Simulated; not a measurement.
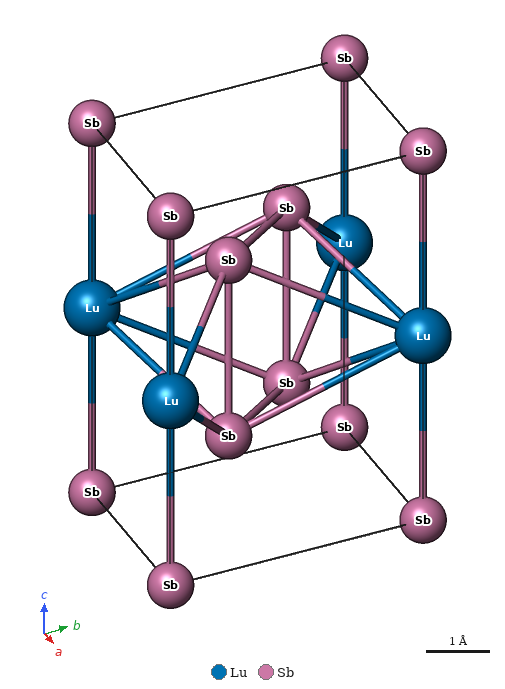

Shown here is a ball-and-stick view of the crystal, taken slightly off an axis. The edges of the conventional unit cell are marked. Cell: a = 5.56 Å, b = 5.56 Å, c = 6.17 Å, α = 90.00°, β = 90.00°, γ = 120.00°.

Source of the structure: a structure type filled with these elements by a generator (whether the compound takes this form wasn't checked). Earlier steps of the study, as a rule a relaxation of our own, may have changed the cell and positions, so they can lie some per cent off the listed ones. It was the input of a calculation with the program.

Characterise what is shown.

The formula is LuSb$_{5}$. It belongs to space group P6/mmm (No. 191) and has a primitive hexagonal lattice. There are 6 atoms in the cell: 1 Lu, 5 Sb. With all contacts inside bonding distance counted, the coordination numbers are Lu 14 and Sb 2 to 8 (mean 6.8).

Method: DFT PBE, scalar-relativistic, plane waves, PAW; E_cut = 420 eV, the zone sampled with 12×12×6 points, Gaussian smearing of 0.1 eV, no spin polarisation.

Classify it as metallic or gapped, with the value.

A metal: bands cross the Fermi level.

State the Bader charges by element.

Lu +1.46 e; Sb -0.39 to -0.27 e.

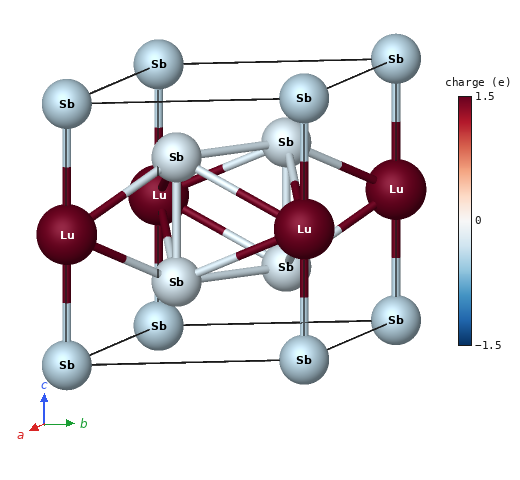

The atoms coloured by those charges. The run's cell of 6 atoms is drawn.

Is the structure in equilibrium?

Yes. All forces vanish to within 0.01 eV/Å. The pressure is 0.0 GPa, close to zero.

Time and hardware: the PBE single point behind this (6 atoms in its input) took 6.5 min on one thread of Arm Neoverse N1, with a peak memory of 1.1 GiB. Launch command: `dft run input.yaml --threads 1 --pin off --max-ram 2560MiB --backend cpu --events-out ev --progress --plain --runs-dir out`. The host was shared, so the time is rough. The program was a development build.
